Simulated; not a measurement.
# Single-point calculation, with input and output: LaMgNi$_{4}$

- system: LaMgNi$_{4}$ (F-43m, 6 atoms in the cell)
- method: DFT, PBEsol, plane waves, PAW, no spin polarisation

The structure derives from a Materials Project entry. Figures and captions count atoms from 1; the log counts them from 0 in places.

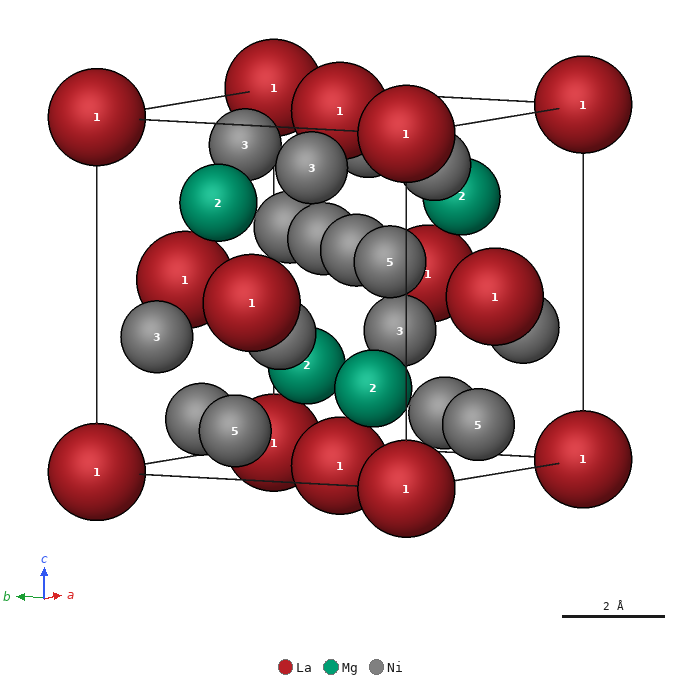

*The input geometry (spheres-only view of the cell 4 times as large as that of the calculation, set on its symmetry axes, seen at an oblique angle; atoms are numbered from 1 in the order of the input). An atom can appear more than once, as a periodic image.*

## Input file
```yaml
crystal:
  lattice:
    - [0.0, 3.5135971377, 3.5135971377]
    - [3.5135971377, 0.0, 3.5135971377]
    - [3.5135971377, 3.5135971377, 0.0]
  atoms:
    - { symbol: La, position: [0.0, 0.0, 0.0] }
    - { symbol: Mg, position: [0.75, 0.75, 0.75] }
    - { symbol: Ni, position: [0.3765843527, 0.870246942, 0.3765843527] }
    - { symbol: Ni, position: [0.3765843527, 0.3765843527, 0.3765843527] }
    - { symbol: Ni, position: [0.3765843527, 0.3765843527, 0.870246942] }
    - { symbol: Ni, position: [0.870246942, 0.3765843527, 0.3765843527] }
basis:
  ecutwfc: 420
kpoints:
  mp_grid: { grid: [8, 8, 8], shift: [0.5, 0.5, 0.5] }
hamiltonian:
  xc: pbesol
scf:
  occupations: { method: gaussian, width: 0.05 }
  convergence: { dr2_threshold: 0.0001 }
output:
  forces: true
  eigenvalues: true
  stress: true
```

Run on 8 threads of Arm Neoverse V1, 24 GiB of memory available, shared host.

Run as:
```bash
dft run input.yaml --threads 8 --pin off --max-ram 14336MiB --backend cpu --events-out ev --progress --plain --runs-dir out
```

## Log
```
Warning: crystal.symmetry: narrowed to the stabiliser of the k-point mesh — unitary ops 24 → 6; excluded 18 operations that carry a point of the 8×8×8 mesh (shift [0.5, 0.5, 0.5]) off the mesh (the run samples exactly the mesh kpoints.mp_grid names, as under crystal.symmetry.detect: false, and its converged state has the mesh's symmetry, not the crystal's; ε∞, the Born charges and the force constants of a linear response (`dielectric:` by the response, `phonons.method: dfpt`) are averaged over those of the crystal's operations that the state keeps within a tolerance, where `mesh_tensors`, `unaveraged_element` or `gamma_mean_max_change_ev_ang2` stands beside them; a row that `dielectric.field_direction` solves alone is averaged likewise, with nothing beside; a Γ-centred mesh of equal divisions is mapped onto itself by every operation and keeps the whole group, as does a half-shifted one under kpoints.further_shifts: images)
Warning: scf.convergence.dr2_threshold = 1e-4 eV is looser than this run's default, which is 1e-7 eV or tighter. The error in the forces grows as the threshold's square root, so leave the key out unless less accurate forces are enough
Warning: output.stress: scf.convergence.dr2_threshold = 1e-4 eV is looser than the 6e-10 eV advised for a printed stress (1e-10 eV for each atom of the cell: 6). What an SCF threshold leaves in a stress goes as its square root, and in the free energy as the threshold itself, and one threshold admits the most on a small cell: of the crystals measured, under no hybrid functional and no lock of the moments, on runs that ended without the residual-converged pass, on stresses that held no estimate of that error, the worst erred by over 100 MPa in a component at 1e-7 eV an atom and by under 5 at 1e-10. Set scf.convergence.dr2_threshold to 6e-10 eV or tighter. The threshold is an SCF's pass mark: one that does not reach it within its budget of iterations ends unconverged, or closes short of it on a stop that the run arms, and scf.convergence.dr2_threshold's page says what that costs each kind of run
Engine: dft, aarch64-unknown-linux-gnu
Pseudopotentials: kind: paw
Pseudopotential: La, paw, valence charge 11, recommended cutoff 420 eV (normal), La.paw
Pseudopotential: Mg, paw, valence charge 10, recommended cutoff 420 eV (normal), Mg.paw
Pseudopotential: Ni, paw, valence charge 18, recommended cutoff 420 eV (normal), Ni.paw
Functional definition: PBEsol
  exchange = pbesol_x
  correlation = pbesol_c
Crystal: 6 atoms, lattice volume = 86.753 Å³
Basis set: ecut = 420 eV, 1687 PW (Γ), exchange–correlation on 72×72×72 points (8 copies of the dense FFT grid, shifted against one another)
Bands: 56, of which v1, the nominal top of the filled ones, is band 47 counted from 1 (46 counted from 0)
Symmetry: 6 space group operations
k-points: 60 of 512 (time reversal used)
Non-local potential: La, projectors of the file, l = 0: 3, l = 1: 2, l = 2: 2, l = 3: 3
Non-local potential: Mg, projectors of the file, l = 0: 3, l = 1: 2, l = 2: 1
Non-local potential: Ni, projectors of the file, l = 0: 3, l = 1: 2, l = 2: 3, l = 3: 1
PAW form: soft (Blöchl's): semilocal exchange-correlation on the pseudo side does not see the compensation charge
PAW frozen core: La, regenerated for the run's functional, and the local potential with it (the file was generated under x = pbe(κ = 0.804, μ = 0.2195149727645171), c = pbe(β = 0.06672455060314922))
PAW frozen core: Mg, regenerated for the run's functional, and the local potential with it (the file was generated under x = pbe(κ = 0.804, μ = 0.2195149727645171), c = pbe(β = 0.06672455060314922))
PAW frozen core: Ni, regenerated for the run's functional, and the local potential with it (the file was generated under x = pbe(κ = 0.804, μ = 0.2195149727645171), c = pbe(β = 0.06672455060314922))
PAW one-centre angular grid: La, 590 points (default); XC on 64 Gauss nodes
PAW one-centre angular grid: Mg, 110 points (default); XC on 64 Gauss nodes
PAW one-centre angular grid: Ni, 590 points (default); XC on 64 Gauss nodes
Initial density: superposition of atomic densities (neutral atoms: chi_scale 0, normalization atom), corrected by the library's trained network
Initial wavefunctions: pseudopotential atomic-orbital guess
Functional: x = pbesol(κ = 0.804, μ = 0.12345679012345678), c = pbesol(β = 0.046)
SCF iter   1: F=—  HF=-31295.062527 eV  |F-HF|=—  |Δ(HF+E_count)|=         —  Δρ=3.00e-2  dr2=5.52e-1  ethr=1.77e-3  ⟨swp⟩=5.5  Hψ=11014  notcnv=0  defer=26
preconditioner: auto → Kerker (q_TF=auto, 2.760 Å⁻¹)  [metal: Δε(μ)=0.012 eV  Ē_g=5.962 eV  σ=0.050 eV  W_gap=0.14  n_scr=26 (ndim 8)  ℏωp=28.5 eV  f_vac=0.000  D(μ)=6.68/eV (n_scr^D=64)]
SCF iter   2: F=—  HF=-31295.009662 eV  |F-HF|=—  |Δ(HF+E_count)|=   5.29e-2  Δρ=5.92e-3  dr2=3.08e-2  ethr=5.93e-4  ⟨swp⟩=2.0  Hψ=4177  notcnv=0  defer=276
SCF iter   3: F=—  HF=-31295.005428 eV  |F-HF|=—  |Δ(HF+E_count)|=   4.23e-3  Δρ=1.54e-3  dr2=3.45e-3  ethr=3.31e-5  ⟨swp⟩=2.0  Hψ=6001  notcnv=0  defer=284
SCF iter   4: F=—  HF=-31295.004939 eV  |F-HF|=—  |Δ(HF+E_count)|=   4.90e-4  Δρ=3.54e-4  dr2=1.59e-4  ethr=3.71e-6  ⟨swp⟩=2.1  Hψ=4346  notcnv=0  defer=284
iter 5 did not close the SCF: its close was put off for the readings that it lacked (scf_convergence_deferred on its scf_iter line)
SCF iter   5: F=-31295.004898 eV  HF=-31295.004916 eV  |F-HF|=1.84e-5  |Δ(HF+E_count)|=   2.23e-5  Δρ=1.14e-4  dr2=2.28e-5  ethr=1.71e-7  ⟨swp⟩=2.0  Hψ=5701  notcnv=0  defer=284
SCF iter   6: F=-31295.004908 eV  HF=-31295.004911 eV  |F-HF|=2.56e-6  |Δ(HF+E_count)|=   5.47e-6  Δρ=5.22e-5  dr2=3.81e-6  ethr=2.46e-8  ⟨swp⟩=8.6  Hψ=14302  notcnv=0
SCF 1 converged in 6 iterations: F = -31295.004908 eV  dr2 = 3.81e-6
  greatest PAW one-centre occupation: 1.001 electrons in one spin orbital (limit 2), on the Ni atom at site 2 (counted from 0), in its partial waves of l = 1
SCF converged after 6 iterations
Free energy (F): -31295.004908 eV
Harris-Foulkes:  -31295.004911 eV  (|F-HF|=2.56e-6)
Internal energy: -31294.995702 eV  (E = F + TS)
E sigma→0 (E₀):  -31295.000305 eV
Entropy (-TS):   -0.009206 eV (-1.534 meV/atom)
Fermi energy:    15.109857 eV
--- Per-component energies (eV) ---
  E_band       = -1571.240992
  E_kinetic    = 1412.181520
  E_local      = -18576.261081  (includes V_loc(G=0)·N_el)
  E_nonlocal   = 2744.124912
  E_hartree    = 7835.853608
  E_xc         = -508.189640
  E_vxc        = -626.066578  (∫ρ·V_xc dr)
  E_paw        = -11995.843347  (= ΣΔE_a)
  E_vpaw       = -2197.131848  (= ΣTr[D̂ρ^β])
  E_aug_tail   = 0.002043  (compensation charges beyond the density's cutoff)
  E_ewald      = -12207.881244
  E_core_change = 1.017527  (= ΣΔE_core)
  E_smearing   = -0.009206  (= −TS)
  E_closure    = -0.000000  (closes the sum)
  Σ components = -31295.004908   (vs F -31295.004908, Δ=0.00e0)
--- Forces (eV/Å), atoms counted from 1 ---
  atom   1  La     0.00332889     0.00332889     0.00332889
  atom   2  Mg    -0.00017027    -0.00017027    -0.00017027
  atom   3  Ni    -0.00392946     0.00350131    -0.00392946
  atom   4  Ni     0.00119829     0.00119829     0.00119829
  atom   5  Ni    -0.00392946    -0.00392946     0.00350131
  atom   6  Ni     0.00350131    -0.00392946    -0.00392946
  max |Σ_I F_I| component: 7.00e-7 eV/Å
--- Stress (GPa, compression-positive) ---
       -0.007019      -0.006677      -0.006677
       -0.006677      -0.007019      -0.006677
       -0.006677      -0.006677      -0.007019
  P = ⅓ Tr σ = -0.0070 GPa (-0.070 kbar)
--- Band table (eV; the first three rows and the last of 60) ---
  k-point 0: bands = ["-87.3959", "-87.3727", "-87.3727", "-87.3714", "-59.7944", "-48.1439", "-48.0025", "-48.0025", "-48.0019", "-47.9057", "-47.9057", "-47.8737", "-47.8736", "-47.8736", "-47.8406", "-47.8406", "-47.8386", "-26.7435", "-26.7435", "-26.7435", "-16.2483", "-0.2909", "-0.2828", "-0.2828", "7.9194", "11.3880", "11.7198", "11.7340", "11.7340", "12.6023", "12.6194", "12.6194", "12.7357", "12.7357", "14.2276", "14.2276", "14.2407", "14.2985", "14.2985", "14.3417", "14.3564", "14.3564", "14.9558", "14.9558", "15.0650", "15.3086", "15.3460", "15.3460", "15.6397", "15.9100", "15.9100", "18.2105", "18.4150", "18.4150", "18.5929", "18.5929"]
  k-point 1: bands = ["-87.3951", "-87.3734", "-87.3727", "-87.3715", "-59.7944", "-48.1379", "-48.0052", "-48.0011", "-47.9993", "-47.9049", "-47.9037", "-47.8780", "-47.8742", "-47.8736", "-47.8439", "-47.8416", "-47.8399", "-26.7435", "-26.7435", "-26.7435", "-16.2462", "-0.3310", "-0.2912", "-0.2827", "8.1836", "11.3835", "11.6939", "11.7638", "11.7801", "12.5408", "12.6322", "12.6933", "12.8023", "12.8092", "14.0292", "14.1223", "14.1624", "14.1668", "14.2158", "14.3211", "14.3530", "14.3754", "14.6015", "14.6275", "14.7294", "15.2257", "15.3957", "15.4404", "15.6840", "16.4457", "16.4518", "18.1259", "18.4300", "18.4612", "18.5880", "18.5997"]
  k-point 2: bands = ["-87.3932", "-87.3754", "-87.3727", "-87.3715", "-59.7944", "-48.1248", "-48.0110", "-47.9978", "-47.9954", "-47.9023", "-47.8997", "-47.8861", "-47.8758", "-47.8741", "-47.8497", "-47.8467", "-47.8403", "-26.7436", "-26.7435", "-26.7435", "-16.2421", "-0.4096", "-0.2985", "-0.2871", "8.7804", "11.1742", "11.7622", "11.8292", "11.9578", "12.4991", "12.6922", "12.7231", "12.9561", "13.0119", "13.6378", "13.6400", "13.7879", "13.9849", "14.0332", "14.0536", "14.3052", "14.3440", "14.3469", "14.5589", "14.5830", "15.2335", "15.3890", "15.5997", "15.9675", "16.9368", "17.0174", "18.2748", "18.4720", "18.5176", "18.5676", "18.6048"]
  k-point 59: bands = ["-87.3903", "-87.3773", "-87.3727", "-87.3724", "-59.7944", "-48.1051", "-48.0214", "-47.9926", "-47.9901", "-47.8978", "-47.8943", "-47.8932", "-47.8766", "-47.8760", "-47.8594", "-47.8573", "-47.8404", "-26.7437", "-26.7435", "-26.7435", "-16.2369", "-0.4871", "-0.3191", "-0.2999", "10.0449", "10.5636", "11.7654", "11.9841", "12.3529", "12.5197", "12.7471", "12.7900", "13.0242", "13.0700", "13.1261", "13.2692", "13.3704", "13.5365", "13.7666", "13.7993", "14.2585", "14.2614", "14.2999", "14.4606", "14.5108", "15.1363", "15.3070", "16.1669", "16.3274", "17.4304", "17.5522", "18.2548", "18.4139", "18.4284", "18.5823", "18.6098"]
```

## Key numbers

| quantity | value |
| --- | --- |
| outcome | converged |
| space group (tolerance 0.01 Å) | F-43m (216) |
| electrons treated | 93 |
| free energy | −31295.0049 eV |
| Fermi energy | 15.110 eV |
| gap on the k-point mesh | none (metallic) |
| pressure | −0.01 GPa |
| largest force (length of the vector) | 0.007 eV/Å |
| wall time | 4.6 s (CPU time 34 s) |
| peak memory | 0.63 GiB |

## Notes

Settings chosen away from the usual ones: scf.convergence.dr2_threshold set to 0.0001; kpoints.mp_grid.shift set to [0.5, 0.5, 0.5]. These settings are looser than, or depart from, a standard set-up, so the numbers are not reference values for this system. The program warns: the SCF threshold is loose for the printed forces; the SCF threshold is looser than advised for the printed stress; the k-point mesh lowers the symmetry that the run can use. The run has no spin polarisation, so a magnetic state may lie lower.
